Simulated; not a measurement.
# HNO₃: a spread of methods and bases

How do the results and run time of HNO₃ respond when the settings are drawn wide?

Computed with an electronic-structure code, Gaussian basis. Level: the settings change from run to run.

### 1 The molecule

An earlier PBE0-D4 in a triple-zeta def2 set relaxation fixed the geometry.

SMILES `O=[N+]([O-])O`, 5 atoms, charge 0, spin multiplicity 1.

Atoms are counted from 1 here; the program's logs count them from 0.

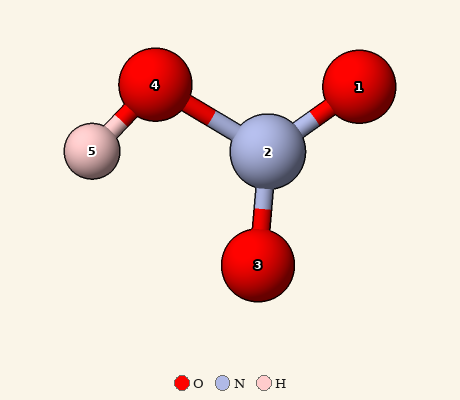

The geometry (oxygen red, nitrogen light blue, hydrogen pink); atoms are numbered from 1 in the order of the file.

### 2 wB97X/def2-TZVP

Contents of in.yaml:

```yaml
crystal:
  periodic: [false, false, false]
  atoms:
    - {symbol: O, position_ang: [1.317858, -0.315824, 0.746459]}
    - {symbol: N, position_ang: [0.253096, -0.279661, 0.226215]}
    - {symbol: O, position_ang: [-0.596391, -1.123918, 0.141468]}
    - {symbol: O, position_ang: [-0.044118, 0.932984, -0.373944]}
    - {symbol: H, position_ang: [-0.930444, 0.786409, -0.740187]}
basis:
  gaussian: {orbitals: def2-TZVP}
hamiltonian: {xc: {name: wB97X}}
output: {forces: true}
```

Run with:

```
dft run in.yaml --threads 4 --pin off --events-out ev --progress --plain --max-ram 10444MiB
```

Output:

```text
Functional definition: wB97X
  name "wB97X"
  cite "Chai & Head-Gordon, J. Chem. Phys. 128, 084106 (2008) doi:10.1063/1.2834918"
  cite "Becke, J. Chem. Phys. 107, 8554 (1997) doi:10.1063/1.475007"
  parameter omega = 0.3/bohr
  parameter cx = 0.157706
  parameter cx1 = 0.726479
  parameter cx2 = 1.04760
  parameter cx3 = -5.70635
  parameter cx4 = 13.2794
  parameter css1 = -4.33879
  parameter css2 = 18.2308
  parameter css3 = -31.7430
  parameter css4 = 17.2901
  parameter cos1 = 2.37031
  parameter cos2 = -11.3995
  parameter cos3 = 6.58405
  parameter cos4 = -3.78132
  # The coefficients of nought are those of the uniform gas.
  exchange = spin_sum(e_x_unif_sr(omega)*poly(b97_u_x, 1 - cx, cx1, cx2, cx3, cx4)) + cx*exact_x_sr(omega)
      + exact_x_lr(omega)
  correlation = spin_sum(e_c_pw_same_spin*poly(b97_u_same, 1, css1, css2, css3, css4))
      + integral(e_c_pw_opposite_spin*poly(b97_u_opposite, 1, cos1, cos2, cos3, cos4))
652 factors; their error is unknown
132 factors; integrals over basis functions are off by at most 1.1e-5 eV
mean field evaluation 1: about -7638.4208 eV, gradient 6.6e1 eV
mean field evaluation 2: about -7635.2059 eV, gradient 8.5e1 eV
mean field evaluation 4: about -7644.8265 eV, gradient 3.2e0 eV
mean field evaluation 8: about -7644.8463 eV, gradient 2.0e-1 eV
mean field evaluation 16: about -7644.8630 eV, gradient 1.2e-4 eV
mean field -7644.86302594 eV, -280.9435343292 hartree, gradient 4.9e-5 eV, S^2 0.000000; 0 other end points of the search recorded, 0 dependent functions left out
the calculation of the forces begins
reference -7644.86300976 eV, -280.9435337343 hartree; 16, 16 occupied and 114, 114 virtual orbitals, 652 factors
Total energy: -7644.86300976 eV, -280.9435337343 hartree
Atom 0 at     1.317858    -0.315824     0.746459 Å, force    -0.050944    -0.037873    -0.009916 eV/Å
Atom 1 at     0.253096    -0.279661     0.226215 Å, force     0.025913     0.136824    -0.039388 eV/Å
Atom 2 at    -0.596391    -1.123918     0.141468 Å, force     0.034701     0.012188     0.011874 eV/Å
Atom 3 at    -0.044118     0.932984    -0.373944 Å, force    -0.049297    -0.141987     0.030226 eV/Å
Atom 4 at    -0.930444     0.786409    -0.740187 Å, force     0.039626     0.030848     0.007203 eV/Å
Dipole moment:    -0.365064     0.240531    -0.264685 e Å
```

Run time: 1.9 s. Hardware: 4 threads of Arm Neoverse V1, shared host; peak memory 0.27 GiB.

Largest force 0.153 eV/Å, dipole 2.45 D.

### 3 wB97M-V/def2-SVPD

Options: the search for lower states set to off.

in.yaml, as its differences from that of step 2:

```diff
@@ -9,4 +9,4 @@
 basis:
-  gaussian: {orbitals: def2-TZVP}
-hamiltonian: {xc: {name: wB97X}}
-output: {forces: true}
+  gaussian: {orbitals: def2-SVPD}
+hamiltonian: {xc: {name: wB97M-V}}
+scf: {lower_state_search: off}
```

Launched as before.

Output:

```text
Functional definition: wB97M-V
  name "wB97M-V"
  cite "Mardirossian & Head-Gordon, J. Chem. Phys. 144, 214110 (2016) doi:10.1063/1.4952647"
  cite "Becke, J. Chem. Phys. 107, 8554 (1997) doi:10.1063/1.475007"
  cite "Vydrov & Van Voorhis, J. Chem. Phys. 133, 244103 (2010) doi:10.1063/1.3521275"
  # Of w^i u^j: cxij and so on, Table III.
  parameter omega = 0.3/bohr
  parameter cx = 0.15
  parameter cx01 = 1.007
  parameter cx10 = 0.259
  parameter css00 = 0.443
  parameter css04 = -1.437
  parameter css10 = -4.535
  parameter css20 = -3.390
  parameter css43 = 4.278
  parameter cos00 = 1.000
  parameter cos10 = 1.358
  parameter cos20 = 2.924
  parameter cos21 = -8.812
  parameter cos60 = -1.390
  parameter cos61 = 9.142
  parameter b = 6.0
  parameter c = 0.01
  gx(w, u) = 1 - cx + cx01*u + cx10*w
  gss(w, u) = css00 + css04*u^4 + css10*w + css20*w^2 + css43*w^4*u^3
  gos(w, u) = cos00 + cos10*w + (cos20 + cos21*u)*w^2 + (cos60 + cos61*u)*w^6
  exchange = spin_sum(e_x_unif_sr(omega)*gx(b97_w, b97_u_x)) + cx*exact_x_sr(omega) + exact_x_lr(omega)
  correlation = spin_sum(e_c_pw_mod_same_spin*gss(b97_w, b97_u_same))
      + integral(e_c_pw_mod_opposite_spin*gos(b97_w_opposite, b97_u_opposite)) + vv10(b, c)
these checks for a lower state are left out or cut short: stability, starts, cluster_reference, orbital_swaps, neighbouring_geometries, increment
794 factors; their error is unknown
288 factors; integrals over basis functions are off by at most 2.7e-5 eV
mean field evaluation 1: about -7629.0996 eV, gradient 6.6e1 eV
mean field evaluation 2: about -7625.6998 eV, gradient 8.5e1 eV
mean field evaluation 4: about -7636.0975 eV, gradient 3.2e0 eV
mean field evaluation 8: about -7636.1179 eV, gradient 1.6e-1 eV
mean field evaluation 16: about -7636.0999 eV, gradient 6.3e-5 eV
mean field -7636.09987471 eV, -280.6214944611 hartree, gradient 4.8e-6 eV, S^2 0.000000; 0 other end points of the search recorded, 0 dependent functions left out
reference -7636.09992605 eV, -280.6214963480 hartree; 16, 16 occupied and 81, 81 virtual orbitals, 794 factors
Total energy: -7636.09992605 eV, -280.6214963480 hartree
Checks for a lower state left out: stability, starts, cluster_reference, orbital_swaps, neighbouring_geometries, increment
```

Run time: 1.3 s. Hardware: 4 threads of Arm Neoverse V1, shared host; peak memory 0.27 GiB.

### 4 r2SCAN/def2-mTZVPP

This run has the search for lower states set to off.

in.yaml, as its differences from that of step 3:

```diff
@@ -9,4 +9,5 @@
 basis:
-  gaussian: {orbitals: def2-SVPD}
-hamiltonian: {xc: {name: wB97M-V}}
+  gaussian: {orbitals: def2-mTZVPP}
+hamiltonian: {xc: {name: r2SCAN}}
 scf: {lower_state_search: off}
+output: {forces: true}
```

Same command.

Output:

```text
Functional definition: r2SCAN
  name "r2SCAN"
  cite "Furness, Kaplan, Ning, Perdew & Sun, J. Phys. Chem. Lett. 11, 8208 (2020) doi:10.1021/acs.jpclett.0c02405"
  cite "Furness, Kaplan, Ning, Perdew & Sun, J. Phys. Chem. Lett. 11, 9248 (2020) doi:10.1021/acs.jpclett.0c03077"
  parent r2scan
  parameter k0 = 0.174
  parameter k1 = 0.065
  parameter a1 = 4.9479
  exchange = r2scan_x(k0 = k0, k1 = k1, a1 = a1)
  correlation = r2scan_c
these checks for a lower state are left out or cut short: stability, starts, cluster_reference, orbital_swaps, neighbouring_geometries, increment
665 factors; their error is unknown
mean field evaluation 1: about -7637.6184 eV, gradient 6.2e1 eV
mean field evaluation 2: about -7625.8898 eV, gradient 1.1e2 eV
mean field evaluation 4: about -7642.8997 eV, gradient 1.1e1 eV
mean field evaluation 8: about -7643.1182 eV, gradient 2.3e-2 eV
mean field evaluation 16: about -7643.1112 eV, gradient 4.6e-5 eV
mean field -7643.11122412 eV, -280.8791567996 hartree, gradient 2.6e-6 eV, S^2 0.000000; 0 other end points of the search recorded, 0 dependent functions left out
the calculation of the forces begins
reference -7643.11122849 eV, -280.8791569602 hartree; 16, 16 occupied and 85, 85 virtual orbitals, 665 factors
Total energy: -7643.11122849 eV, -280.8791569602 hartree
Atom 0 at     1.317858    -0.315824     0.746459 Å, force     0.911434    -0.003454     0.434918 eV/Å
Atom 1 at     0.253096    -0.279661     0.226215 Å, force    -0.030939    -0.248143     0.079196 eV/Å
Atom 2 at    -0.596391    -1.123918     0.141468 Å, force    -0.686573    -0.705859    -0.059624 eV/Å
Atom 3 at    -0.044118     0.932984    -0.373944 Å, force    -0.024742     0.985607    -0.384671 eV/Å
Atom 4 at    -0.930444     0.786409    -0.740187 Å, force    -0.169180    -0.028152    -0.069820 eV/Å
Dipole moment:    -0.346738     0.226642    -0.250712 e Å
Checks for a lower state left out: stability, starts, cluster_reference, orbital_swaps, neighbouring_geometries, increment
```

It took 0.85 s on 4 threads of Arm Neoverse V1, shared host; peak memory 0.27 GiB.

Largest force 1.058 eV/Å, dipole 2.33 D.

### 5 SPW92/def2-SVP

Set apart from the defaults: charge -1, multiplicity 2, relativity set to scalar, high accuracy.

in.yaml, as its differences from that of step 4:

```diff
@@ -9,5 +9,6 @@
 basis:
-  gaussian: {orbitals: def2-mTZVPP}
-hamiltonian: {xc: {name: r2SCAN}}
-scf: {lower_state_search: off}
-output: {forces: true}
+  gaussian: {orbitals: def2-SVP}
+total_charge: -1
+magnetization: {spin_polarized: true, initial_magnetization: 1}
+hamiltonian: {xc: {name: SPW92}, pseudopotentials: {relativity: scalar}}
+accuracy: high
```

Same command.

Output:

```text
Functional definition: SPW92
  name "SPW92"
  cite "Dirac, Proc. Camb. Phil. Soc. 26, 376 (1930) doi:10.1017/S0305004100016108"
  cite "Slater, Phys. Rev. 81, 385 (1951) doi:10.1103/PhysRev.81.385"
  cite "Perdew & Wang, Phys. Rev. B 45, 13244 (1992) doi:10.1103/PhysRevB.45.13244"
  exchange = slater_x
  correlation = pw_c
1334 factors; integrals over basis functions are off by at most 3.0e-9 eV
mean field evaluation 1: about -7582.7169 eV, gradient 3.3e1 eV
mean field evaluation 2: about -7565.8510 eV, gradient 7.3e1 eV
mean field evaluation 4: about -7586.1160 eV, gradient 3.7e0 eV
mean field evaluation 8: about -7586.1627 eV, gradient 1.5e0 eV
mean field evaluation 16: about -7586.1694 eV, gradient 2.2e-4 eV
mean field evaluation 32: about -7586.0641 eV, gradient 1.2e0 eV
mean field -7586.16940162 eV, -278.7865834191 hartree, gradient 5.6e-8 eV, S^2 0.751084; 3 other end points of the search recorded, 0 dependent functions left out
reference -7586.16940316 eV, -278.7865834757 hartree; 17, 16 occupied and 44, 45 virtual orbitals, 1334 factors
Total energy: -7586.16940316 eV, -278.7865834757 hartree
Relativity: scalar
```

Wall time 0.85 s (4 threads of Arm Neoverse V1, shared host); peak memory 0.27 GiB.

⟨S²⟩ 0.751.

### 6 r2SCANh/def2-mTZVP

This run has unrestricted orbitals, finite nuclei, D4 dispersion.

in.yaml, as its differences from that of step 5:

```diff
@@ -9,6 +9,4 @@
 basis:
-  gaussian: {orbitals: def2-SVP}
-total_charge: -1
-magnetization: {spin_polarized: true, initial_magnetization: 1}
-hamiltonian: {xc: {name: SPW92}, pseudopotentials: {relativity: scalar}}
-accuracy: high
+  gaussian: {orbitals: def2-mTZVP, nuclear_model: gaussian}
+magnetization: {spin_polarized: true, initial_magnetization: 0}
+hamiltonian: {xc: {name: r2SCANh}, dispersion: d4}
```

The command is unchanged.

Output:

```text
Functional definition: r2SCANh
  name "r2SCANh"
  cite "Bursch, Neugebauer, Ehlert & Grimme, J. Chem. Phys. 156, 134105 (2022) doi:10.1063/5.0086040"
  cite "Furness, Kaplan, Ning, Perdew & Sun, J. Phys. Chem. Lett. 11, 8208 (2020) doi:10.1021/acs.jpclett.0c02405"
  cite "Furness, Kaplan, Ning, Perdew & Sun, J. Phys. Chem. Lett. 11, 9248 (2020) doi:10.1021/acs.jpclett.0c03077"
  parent r2scan
  parameter a = 0.1
  parameter k0 = 0.174
  parameter k1 = 0.065
  parameter a1 = 4.9479
  exchange = (1 - a)*r2scan_x(k0 = k0, k1 = k1, a1 = a1) + a*exact_x
  correlation = r2scan_c
638 factors; their error is unknown
mean field evaluation 1: about -7636.9445 eV, gradient 4.3e1 eV
mean field evaluation 2: about -7627.7741 eV, gradient 7.0e1 eV
mean field evaluation 4: about -7642.1140 eV, gradient 5.6e0 eV
mean field evaluation 8: about -7642.2222 eV, gradient 1.3e-1 eV
mean field evaluation 16: about -7642.2258 eV, gradient 5.8e-5 eV
mean field -7642.22580283 eV, -280.8466181675 hartree, gradient 5.8e-5 eV, S^2 0.000000; 0 other end points of the search recorded, 0 dependent functions left out
reference -7642.22580774 eV, -280.8466183479 hartree; 16, 16 occupied and 78, 78 virtual orbitals, 638 factors
Total energy: -7642.23955157 eV, -280.8471234243 hartree
```

It took 1.6 s on 4 threads of Arm Neoverse V1, shared host; peak memory 0.27 GiB.

⟨S²⟩ 0.000.

[end of part 1 of 2]
